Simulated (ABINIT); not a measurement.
## AlAs: optical spectrum from first principles

Aim: the dielectric function of AlAs, and the optical constants that follow from it.

Main program and level: ABINIT 10.8.3; DFT, LDA, plane waves with norm-conserving potentials (PseudoDojo 0.4.1), scalar-relativistic, independent-particle linear optical response without local fields.

## Step 1: The starting structure

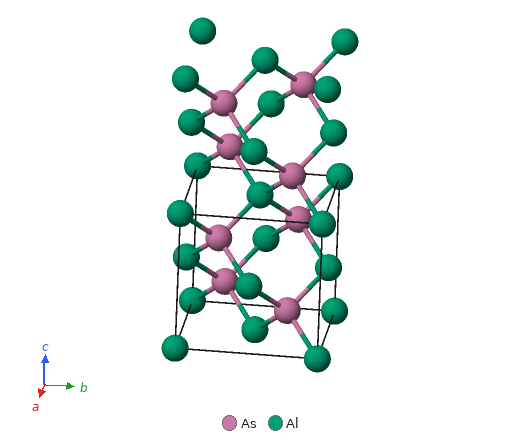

The cell as given, slightly off an axis (arsenic pink, aluminium teal). 1×1×2 cells are drawn. This picture shows the conventional cell, with its axes. Bonds to atoms that aren't drawn are left out. Some periodic images of atoms are drawn too.

## Step 2: Ground state, bands and velocity matrix elements

First the ground state: is it a metal or has it a gap?

This step: DFT, LDA, plane waves with norm-conserving potentials (PseudoDojo 0.4.1), scalar-relativistic, ground state, bands at fixed density and velocity matrix elements (ABINIT 10.8.3).

run.abi

```
# ground state, bands on a dense mesh, and the derivatives d/dk of the wave functions
ndtset 3

ngkpt1 7 7 7
shiftk1 0.0 0.0 0.0
tolvrs1 1.0d-12
nband1 13
prtden1 1

iscf2 -2
getden2 1
ngkpt2 10 10 10
shiftk2 0.0 0.0 0.0
kptopt2 1
nband2 28
nbdbuf2 4
tolwfr2 1.0d-14

optdriver3 8
wfk_task3 "wfk_ddk"
prtevk3 1
getwfk3 2
getden3 1
iscf3 -2
ngkpt3 10 10 10
shiftk3 0.0 0.0 0.0
kptopt3 1
nband3 28

nshiftk 1
occopt 3
tsmear 0.001837
ecut 35.0
nstep 80
iomode 3
chksymbreak 0
chkprim 0
chksymtnons 0
acell 3*1.0 Angstrom
rprim
  0.000000000000 2.830400000000 2.830400000000
  2.830400000000 0.000000000000 2.830400000000
  2.830400000000 2.830400000000 0.000000000000
natom 2
ntypat 2
znucl 33 13
typat 1 2
xred
  0.750000000000 0.750000000000 0.750000000000
  0.000000000000 0.000000000000 0.000000000000
pseudos "As.upf, Al.upf"
```

Run with:

```console
mpirun -n 4 abinit run.abi
```

Numbers of over 12 decimals in the logs are rounded to 6 here.

Log:

```text
DATASET    1 : space group F-4 3 m (#216); Bravais cF (face-center cubic)
 DATASET    2 : space group F-4 3 m (#216); Bravais cF (face-center cubic)
 DATASET    3 : space group F-4 3 m (#216); Bravais cF (face-center cubic)
            ngfft          45      45      45
                         0.06997    0.06997    0.06997    0.03499    0.01749    0.06997
                         0.06997    0.03499    0.01749    0.03499    0.06997    0.13994
                         0.00600    0.02400    0.02400    0.02400    0.02400    0.02400
                         0.02400    0.02400    0.01200    0.00600    0.02400    0.02400
                         0.02400    0.02400    0.02400    0.01200    0.00600    0.02400
                         0.02400    0.02400    0.01200    0.00600    0.02400    0.01200
                         0.00300    0.02400    0.04800    0.04800    0.02400    0.02400
                         0.04800    0.04800    0.04800    0.02400    0.02400    0.04800
                         0.02400    0.01200    0.02400    0.02400    0.01200
                         0.00600    0.02400    0.02400    0.02400    0.02400    0.02400
                         0.02400    0.02400    0.01200    0.00600    0.02400    0.02400
                         0.02400    0.02400    0.02400    0.01200    0.00600    0.02400
                         0.02400    0.02400    0.01200    0.00600    0.02400    0.01200
                         0.00300    0.02400    0.04800    0.04800    0.02400    0.02400
                         0.04800    0.04800    0.04800    0.02400    0.02400    0.04800
                         0.02400    0.01200    0.02400    0.02400    0.01200
== DATASET  1 ==================================================================
 Real(R)+Recip(G) space primitive vectors, cartesian coordinates (Bohr,Bohr^-1):
 R(1)=  0.0000000  5.3486808  5.3486808  G(1)= -0.0934810  0.0934810  0.0934810
 R(2)=  5.3486808  0.0000000  5.3486808  G(2)=  0.0934810 -0.0934810  0.0934810
 R(3)=  5.3486808  5.3486808  0.0000000  G(3)=  0.0934810  0.0934810 -0.0934810
 Unit cell volume ucvol=  3.0603426E+02 bohr^3
 Angles (23,13,12)=  6.00000000E+01  6.00000000E+01  6.00000000E+01 degrees
 getcut: wavevector=  0.0000  0.0000  0.0000  ngfft=  45  45  45
     iter   Etot(hartree)      deltaE(h)  residm     vres2
 ETOT  1  -107.15857724212    -1.072E+02 1.680E+00 4.386E+01
 ETOT  2  -108.34655729085    -1.188E+00 3.951E-02 1.565E+02
 ETOT  3  -108.36245746752    -1.590E-02 6.895E-03 4.054E+01
 ETOT  4  -108.36799875071    -5.541E-03 4.484E-03 1.294E-01
 ETOT  5  -108.36801915144    -2.040E-05 1.385E-03 7.612E-03
 ETOT  6  -108.36801964697    -4.955E-07 1.721E-03 3.413E-03
 ETOT  7  -108.36802007173    -4.248E-07 3.078E-04 2.576E-05
 ETOT  8  -108.36802007533    -3.603E-09 4.032E-04 1.251E-07
 ETOT  9  -108.36802007534    -1.199E-11 6.446E-05 6.140E-08
 ETOT 10  -108.36802007535    -5.343E-12 8.232E-05 1.637E-12
 ETOT 11  -108.36802007535     2.842E-14 1.273E-05 7.498E-15
 At SCF step   11       vres2   =  7.50E-15 < tolvrs=  1.00E-12 =>converged.
 Cartesian components of stress tensor (hartree/bohr^3)
  sigma(1 1)=  2.51423972E-04  sigma(3 2)=  0.00000000E+00
  sigma(2 2)=  2.51423972E-04  sigma(3 1)=  0.00000000E+00
  sigma(3 3)=  2.51423972E-04  sigma(2 1)=  0.00000000E+00
 Mean square residual over all n,k,spin=   78.235E-09; max=  12.733E-06
 Fermi (or HOMO) energy (hartree) =   0.16253   Average Vxc (hartree)=  -0.35135
 Eigenvalues (hartree) for nkpt=  20  k points:
 kpt#   1, nband= 13, wtk=  0.00292, kpt=  0.0000  0.0000  0.0000 (reduced coord)
  -1.13494   -1.13494   -1.13494   -1.13446   -1.13446   -0.30180    0.13615    0.13615
   0.13615    0.20365    0.29291    0.29291    0.29291
   2.00000    2.00000    2.00000    2.00000    2.00000    2.00000    2.00000    2.00000
   2.00000    0.00000    0.00000    0.00000    0.00000
kinetic             :  7.68266144691593E+01
hartree             :  3.74701816379136E+01
xc                  : -2.44904939419688E+01
Ewald energy        : -5.35193629854688E+01
psp_core            :  1.68362112340725E+00
local_psp           : -9.59933710001626E+01
non_local_psp       : -5.03452093775564E+01
internal            : -1.08368020074676E+02
'-kT*entropy'       : -6.69316073214252E-10
total_energy        : -1.08368020075346E+02
total_energy_eV     : -2.94884405098246E+03
 Cartesian components of stress tensor (hartree/bohr^3)
  sigma(1 1)=  2.51423972E-04  sigma(3 2)=  0.00000000E+00
  sigma(2 2)=  2.51423972E-04  sigma(3 1)=  0.00000000E+00
  sigma(3 3)=  2.51423972E-04  sigma(2 1)=  0.00000000E+00
-Cartesian components of stress tensor (GPa)         [Pressure= -7.3971E+00 GPa]
== DATASET  2 ==================================================================
 Real(R)+Recip(G) space primitive vectors, cartesian coordinates (Bohr,Bohr^-1):
 R(1)=  0.0000000  5.3486808  5.3486808  G(1)= -0.0934810  0.0934810  0.0934810
 R(2)=  5.3486808  0.0000000  5.3486808  G(2)=  0.0934810 -0.0934810  0.0934810
 R(3)=  5.3486808  5.3486808  0.0000000  G(3)=  0.0934810  0.0934810 -0.0934810
 Unit cell volume ucvol=  3.0603426E+02 bohr^3
 Angles (23,13,12)=  6.00000000E+01  6.00000000E+01  6.00000000E+01 degrees
 getcut: wavevector=  0.0000  0.0000  0.0000  ngfft=  45  45  45
 Mean square residual over all n,k,spin=   53.283E-16; max=  99.946E-16
 Eigenvalues (hartree) for nkpt=  47  k points:
 kpt#   1, nband= 28, wtk=  0.00100, kpt=  0.0000  0.0000  0.0000 (reduced coord)
  -1.13494   -1.13494   -1.13494   -1.13446   -1.13446   -0.30180    0.13615    0.13615
   0.13615    0.20365    0.29291    0.29291    0.29291    0.45367    0.47031    0.47031
   0.55361    0.55361    0.55361    0.67472    1.00255    1.00255    1.00255    1.07824
   1.07824    1.08459    1.08459    1.08459
== DATASET  3 ==================================================================
            ngfft          45      45      45
                         0.06997    0.06997    0.06997    0.03499    0.01749    0.06997
                         0.06997    0.03499    0.01749    0.03499    0.06997    0.13994
[...]
0.00300    0.02400    0.04800    0.04800    0.02400    0.02400
                         0.04800    0.04800    0.04800    0.02400    0.02400    0.04800
                         0.02400    0.01200    0.02400    0.02400    0.01200
                         0.00600    0.02400    0.02400    0.02400    0.02400    0.02400
                         0.02400    0.02400    0.01200    0.00600    0.02400    0.02400
                         0.02400    0.02400    0.02400    0.01200    0.00600    0.02400
                         0.02400    0.02400    0.01200    0.00600    0.02400    0.01200
                         0.00300    0.02400    0.04800    0.04800    0.02400    0.02400
                         0.04800    0.04800    0.04800    0.02400    0.02400    0.04800
                         0.02400    0.01200    0.02400    0.02400    0.01200
[shortened to cell, iterations, levels, energies and stress; the echo of variables, forces, comments, warnings and credits are left out]
```

The job ended after 52 s (4 MPI ranks of Intel Xeon at 2.70GHz, shared host; peak memory 0.11 GiB).

Read-outs, printed or worked out from the files:

| Item | Value |
| --- | --- |
| total energy | -108.4 Ha |
| gap on the k-mesh | 1.353 eV |
| direct gap on the mesh | 1.837 eV |

There is a gap, 1.35 eV on this mesh (points off the mesh can give less), so no carriers' term is needed.

## Step 3: Optical response

The spectrum is a sum over vertical transitions between filled and empty bands at the fixed density, so many empty bands are needed.

This step: DFT, LDA, plane waves with norm-conserving potentials (PseudoDojo 0.4.1), scalar-relativistic, independent-particle linear optical response without local fields (ABINIT 10.8.3).

optic.abi

```
&FILES
 ddkfile_1 = 'runo_DS3_1_EVK.nc',
 ddkfile_2 = 'runo_DS3_2_EVK.nc',
 ddkfile_3 = 'runo_DS3_3_EVK.nc',
 wfkfile = 'runo_DS2_WFK.nc'
/
&PARAMETERS
 broadening = 0.001470,
 domega = 0.0014700,
 maxomega = 0.58799,
 scissor = 0.0,
 tolerance = 0.002,
 nband_sum = 24
/
&COMPUTATIONS
 num_lin_comp = 1,
 lin_comp = 11,
 num_nonlin_comp = 0,
 num_linel_comp = 0,
 num_nonlin2_comp = 0
/
```

Run with:

```console
optic optic.abi
```

Log:

```text

 OPTIC has originally been developed by
 S. Sharma, J. K. Dewhurst and C. Ambrosch-Draxl, Phys. Rev. B 67, 165332 (2003), and
 S. Sharma and C. Ambrosch-Draxl, Physica Scripta T 109 (2004).

 rprimd(bohr)      =   0.00000   5.34868   5.34868
                       5.34868   0.00000   5.34868
                       5.34868   5.34868   0.00000
 natom             =       2
 nkpt,mband        =      47      28
 ecut              =  35.00000 Ha
 newocc: new Fermi energy is       0.161415 , with nelect=     18.000000, Number of bisection calls: 19
 Fermi level: 4.3923  (eV)

 fermie            =   0.16142 Ha   4.39233 eV
 Scissor shift     =   0.00000 Ha
 Tolerance on closeness to singularities     =   0.00200 Ha
 Smearing factor      =   0.00147 Ha
 Will use the antiresonant approximation (meaning that the antiresonant terms are neglected)
 Will not perform the bands decomposition
 linear coeffs to be calculated :
 11
 non-linear coeffs to be calculated :

 electronic part of electro-optic coeffs to be calculated :

 non-linear coeffs (V2) to be calculated :

 linear optic matrix elements will be printed :0
 optic : Call pmat2cart
 No scissor shift to be applied. Returning to main optic routine.
 optic : Call linopt
  linopt            1           1
 calculated the component:           1           1   of dielectric function
  with broadening:         (0.000000,1.46999999999999995E-003)
 and scissors shift:   0.000000
 energy window:   60.228661      eV   2.213362      Ha
 optic : Call nlinopt
 optic : Call linelop
 optic : Call nonlinopt

================================================================================

 Calculation completed.
-
program: optic
version: 10.8.3
start_datetime:
end_datetime:
overall_cpu_time:           0.2
overall_wall_time:           0.2
mpi_procs: 1
omp_threads: 1
...
```

It took 0.86 s on 1 thread; peak memory 0.05 GiB.

Numbers from this step:

| Property | Result |
| --- | --- |
| electronic dielectric constant ε∞, mean over x, y and z (by symmetry where fewer were run) | 10.44 |

The Im ε, E ∥ x has structure finer than the step of the table below, so its rows give means over 1 eV, whole bins alone (the curve runs from 0.0400 to 15.9 eV). Peaks (eV: height): 2.9: 15.1, 3.5: 20.8, 3.9: 35.3, 4.2: 46.2, 4.6: 24.0, 5.0: 19.0, 5.5: 20.9.

Sum at mesh points, not converged in k; values under the direct gap are tails of Lorentzian lines. Table of Im ε, E ∥ x by photon energy; means over each step:

| photon energy (eV) | Im ε, E ∥ x |
| --- | --- |
| 1 | 0.0682 |
| 2 | 0.779 |
| 3 | 8.42 |
| 4 | 23.0 |
| 5 | 16.0 |
| 6 | 6.92 |
| 7 | 4.14 |
| 8 | 2.70 |
| 9 | 1.59 |
| 10 | 1.08 |
| 11 | 0.631 |
| 12 | 0.466 |
| 13 | 0.354 |
| 14 | 0.279 |
| 15 | 0.305 |

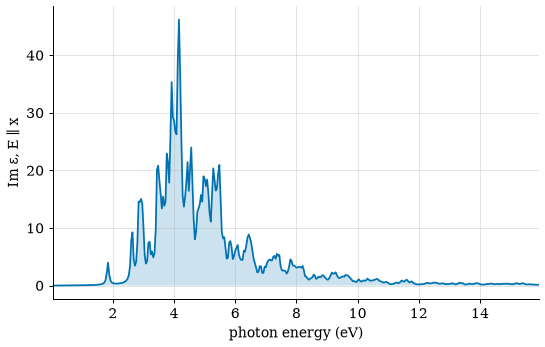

Im ε, E ∥ x against photon energy.

The reflectivity at normal incidence, E ∥ x has structure finer than the step of the table below, so its rows give means over 1 eV, whole bins alone (the curve runs from 0.0400 to 15.9 eV). Peaks (eV: height): 5.6: 77.4, 6.7: 77.3, 8.4: 79.3, 9.8: 76.4, 10.8: 74.3, 11.1: 83.2, 12.0: 82.6.

Sum at mesh points, not converged in k. Table of reflectivity at normal incidence, E ∥ x by photon energy; means over each step:

| photon energy (eV) | reflectivity at normal incidence, E ∥ x (%) |
| --- | --- |
| 1 | 29.2 |
| 2 | 33.5 |
| 3 | 41.6 |
| 4 | 54.3 |
| 5 | 54.4 |
| 6 | 62.6 |
| 7 | 59.2 |
| 8 | 63.0 |
| 9 | 59.3 |
| 10 | 63.5 |
| 11 | 65.7 |
| 12 | 63.8 |
| 13 | 57.6 |
| 14 | 50.0 |
| 15 | 35.8 |

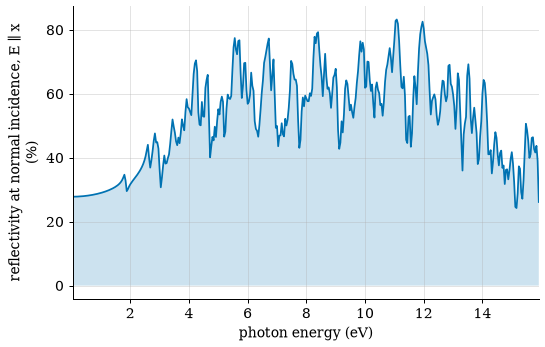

Reflectivity at normal incidence, E ∥ x, plotted against photon energy.

The loss function −Im 1/ε at q → 0, E ∥ x has structure finer than the step of the table below, so its rows give means over 1 eV, whole bins alone (the curve runs from 0.0400 to 15.9 eV). Peaks (eV: height): 13.3: 1.65, 13.8: 1.96, 15.1: 3.95, 15.3: 3.18, 15.9: 7.67.

Sum at mesh points, not converged in k; values under the direct gap are tails of Lorentzian lines. The loss function −Im 1/ε at q → 0, E ∥ x by energy loss; means over each step:

| energy loss (eV) | loss function −Im 1/ε at q → 0, E ∥ x |
| --- | --- |
| 1 | 5.2e-4 |
| 2 | 0.00409 |
| 3 | 0.0207 |
| 4 | 0.0336 |
| 5 | 0.0605 |
| 6 | 0.0803 |
| 7 | 0.118 |
| 8 | 0.123 |
| 9 | 0.200 |
| 10 | 0.215 |
| 11 | 0.300 |
| 12 | 0.447 |
| 13 | 0.832 |
| 14 | 1.76 |
| 15 | 2.76 |

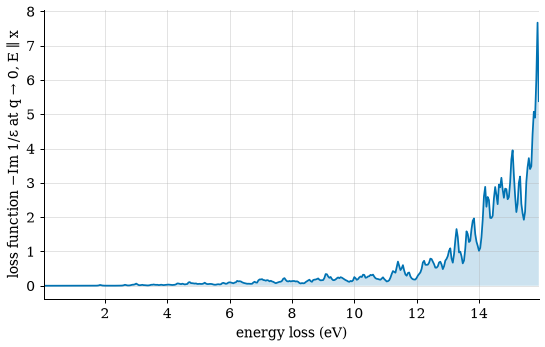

Loss function −Im 1/ε at q → 0, E ∥ x, plotted against energy loss.

Optical constants at common wavelengths, from n + ik = √ε:

| wavelength (nm) | n | k | R (%) | 1/α |
| --- | --- | --- | --- | --- |
| 800 | 3.54 | 0.025 | 31.3 | 2.5 µm |
| 633 | 3.51 | 0.082 | 31.0 | 613 nm |
| 532 | 4.00 | 0.066 | 36.0 | 640 nm |
| 450 | 4.60 | 0.441 | 41.7 | 81 nm |
| 365 | 5.37 | 0.878 | 48.0 | 33 nm |
| 308 | 4.39 | 3.122 | 54.7 | 7.9 nm |
| 248 | 2.85 | 3.252 | 55.1 | 6.1 nm |

Below the direct gap, k and the depth come from the tails of the Lorentzian lines, not from transitions.

Rows near the edge hang on the gap, which this functional as a rule makes too small, and phonon-assisted absorption is left out.

## Step 4: Summary of results

```yaml
electronic_dielectric_constant_eps_infinity_mean_over_x_y_and_z_by_symmetry_where_fewer_were_run_independent_particles: 10.4
```

At this level (LDA, independent particles) AlAs has ε∞ = 10.4 and n = 3.29 at 1550 nm. On the mesh the gap is 1.35 eV and the least direct gap 1.84 eV, so on this mesh the band edges lie at different points. Excitons and phonon-assisted transitions are missing, and so are local fields; LDA gaps are as a rule too small, which pulls the onset down and ε∞ up. The sum runs over mesh points 0.19 Å⁻¹ apart with no interpolation, so peaks are partly noise of the mesh and static values carry its error.

[Logs are printed without paths, hosts, clocks, repeated set-up lines and the standing remarks that a program may print on its own settings, such as how far it seeks lower states.]

[Hosts, paths, dates, database ids (printed as entryN), source tags and the programs' standing remarks are cut or masked in the printed files.]
